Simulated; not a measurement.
# WSe₂ splits light in two

WSe₂ (space group P6₃/mmc, No. 194), a = 3.271 Å and c = 13.220 Å. The run used PBEsol, from independent transitions between the bands, on a mesh of 9 × 9 × 2 k-points with the bands interpolated in between.

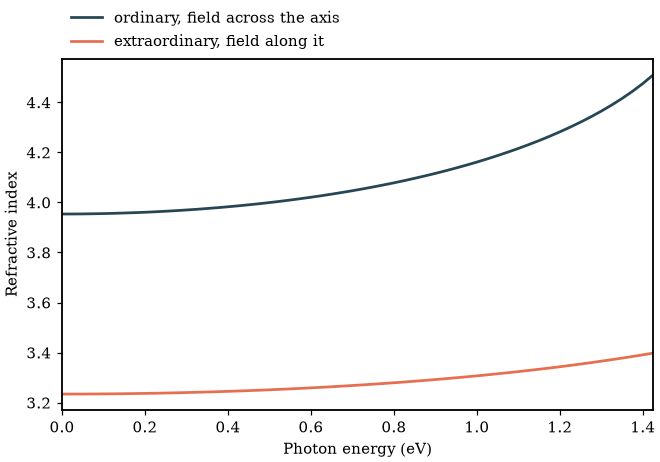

| photon energy (eV) | ordinary | extraordinary | difference |
| --- | --- | --- | --- |
| 0 | 3.954 | 3.234 | −0.720 |
| 1 | 4.161 | 3.307 | −0.854 |

In this calculation the crystal is optically negative below the gap: light polarised along the optic axis sees the lower index, and the difference far below the gap is −0.720. At 1.4 eV, just below the smallest vertical gap of 1.60 eV, it is −1.084. Local fields are left out. They act differently on the two directions and can change the difference.

The smallest gap of all, 1.04 eV, is indirect; the weak absorption that sets in there needs phonons and is missing here. PBEsol as a rule gives too small a gap, while the missing spin–orbit coupling, sizeable for W, as a rule widens it.

Cost of the run (SCF, optical response and bands, PBEsol, WSe2, 6 atoms, k-mesh 8×8×2, cutoff 420 eV, dense mesh 9×9×2): 60 s of wall time on 4 threads of Intel Xeon Platinum 8375C at 2.90GHz (Ice Lake), shared host.
